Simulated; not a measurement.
**Run report: CCl4F3Si, single-point calculation**

- system: CCl4F3Si, multiplicity 2
- method: UKS PBE0-D4/def2-TZVPP

The geometry is the product side of a reaction. The reaction was set up to form Cl1–C6 and to break Cl1–Si2 (atoms counted from 1 in the order of the input); sticks are drawn by distance alone. The geometry comes from this level: PBE0-D4/def2-TZVP.

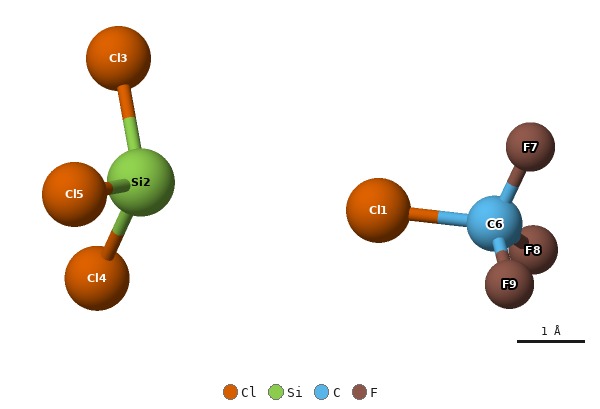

**Figure 1.** The structure (ball-and-stick view, seen at a tilt; atoms are numbered from 1 in the order of the input).

The input:
```yaml
crystal:
  periodic: [false, false, false]
  atoms:
    - {symbol: Cl, position_ang: [0.145353, -0.009352, 0.884341]}
    - {symbol: Si, position_ang: [-0.423452, 0.059726, -2.684268]}
    - {symbol: Cl, position_ang: [-0.217063, -1.831904, -3.420522]}
    - {symbol: Cl, position_ang: [-2.313352, 0.737350, -3.047655]}
    - {symbol: Cl, position_ang: [0.934060, 1.296385, -3.573560]}
    - {symbol: C, position_ang: [0.416167, -0.054319, 2.623582]}
    - {symbol: F, position_ang: [1.359843, -0.931903, 2.914220]}
    - {symbol: F, position_ang: [-0.695069, -0.401478, 3.247895]}
    - {symbol: F, position_ang: [0.793512, 1.135595, 3.055866]}
basis:
  gaussian: {orbitals: def2-TZVPP}
magnetization: {spin_polarized: true, initial_magnetization: 1}
hamiltonian: {xc: pbe0, dispersion: d4}
output: {orbitals: {seedname: orbitals}}
```

Hardware: 4 CPU threads and a GPU, shared host.

Launched with:
```bash
dft run in.yaml --threads 4 --pin off --events-out ev --progress --plain --max-ram 66560MiB --backend cuda --devices 0, --max-vram 37GiB
```

What the program printed:
```
Functional definition: PBE0
  name "PBE0"
  cite "Adamo & Barone, J. Chem. Phys. 110, 6158 (1999) doi:10.1063/1.478522"
  cite "Perdew, Burke & Ernzerhof, Phys. Rev. Lett. 77, 3865 (1996) doi:10.1103/PhysRevLett.77.3865"
  parent pbe
  parameter a = 0.25
  parameter kappa = 0.804
  parameter beta = 0.06672455060314922
  exchange = (1 - a)*pbe_x(kappa = kappa, mu = beta*pi^2/3) + a*exact_x
  correlation = pbe_c(beta = beta)
2239 factors; their error is unknown
mean field evaluation 1: about -67133.3467 eV, gradient 3.0e1 eV
mean field evaluation 2: about -67131.4333 eV, gradient 4.2e1 eV
mean field evaluation 4: about -67136.0153 eV, gradient 8.8e-1 eV
mean field evaluation 8: about -67136.0186 eV, gradient 3.0e-2 eV
mean field evaluation 16: about -67136.1961 eV, gradient 1.8e-4 eV
mean field -67136.19609722 eV, -2467.2097000245 hartree, gradient 5.8e-5 eV, S^2 0.752475; 0 other end points of the search recorded, 0 dependent functions left out
reference -67136.19613131 eV, -2467.2097012774 hartree; 58, 57 occupied and 276, 277 virtual orbitals, 2239 factors
Total energy: -67136.46751283 eV, -2467.2196743644 hartree
```

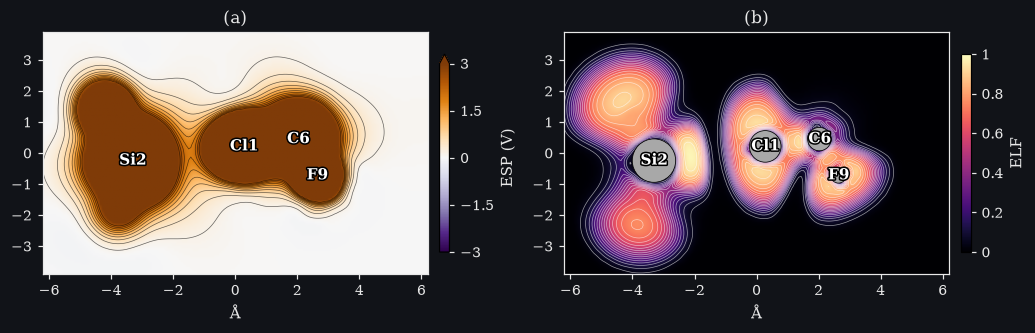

**Figure 2.** (a) molecular electrostatic potential; (b) electron localisation function on the plane of atoms Cl1, C6 and F9. Grey discs, where drawn, cover atomic cores. Atoms in the plane: Cl, Si, C and F. C–F (1.32 Å): the ELF peaks at about 0.85 between the atoms, which marks a shared but strongly polarised pair. C–Cl (1.76 Å): the ELF peaks at about 0.95 between the atoms, which marks localised, shared-pair bonding. The potential has no marked negative region in this plane.

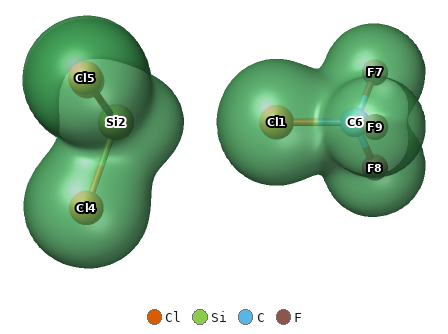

**Figure 3.** Isosurface of the total electron density at 0.1 e/Å³ (green), seen face on. At this value the surface falls into two separate pieces. It is pinched off along the Si···Cl (3.61 Å) contacts. On the grid the lowest density along these lines, outside the cores, is 0.05 e/Å³ (Si···Cl, 3.61 Å), 2 e/Å³ (C–F, 1.32 Å), 1.4 e/Å³ (C–Cl, 1.76 Å) and 0.7 e/Å³ (Si–Cl, 2.04 Å).

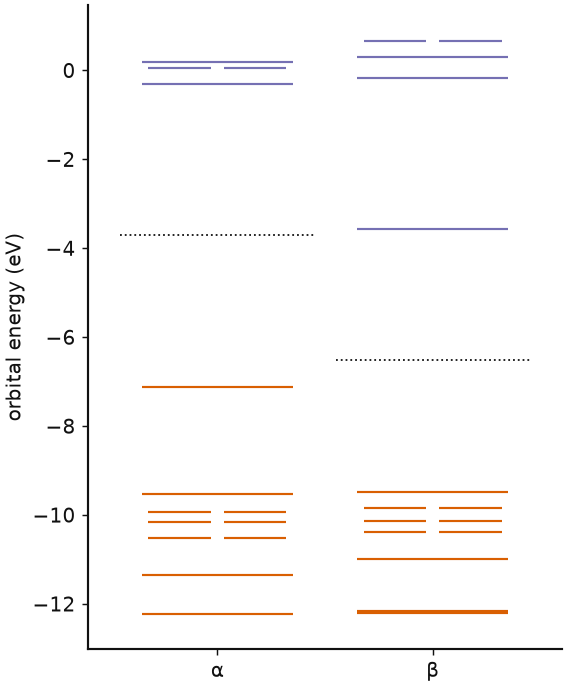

**Figure 4.** Orbital energies near the frontier for α and β spins; the dotted line parts filled from empty levels, and levels within 0.02 eV of each other stand side by side. α: highest filled −7.12 eV, lowest empty −0.29 eV, 6.83 eV apart; β: highest filled −9.49 eV, lowest empty −3.56 eV, 5.93 eV apart.

Summary:

| quantity | value |
| --- | --- |
| outcome | converged |
| total energy | −67136.4675 eV |
| mean-field energy | −67136.1961 eV |
| dispersion energy | −0.2714 eV |
| ⟨S²⟩ | 0.752 |
| SCF solution under orbital rotations | stable |
| HOMO (either spin) | −7.12 eV |
| LUMO (either spin) | −3.56 eV |
| wall time | 4.8 s (CPU time 4.6 s) |
| peak memory | 0.93 GiB |

Hardware: one NVIDIA H100 GPU, with 4 threads of AMD EPYC 7R13. The machine and GPU were shared with other jobs. The program was a development build.
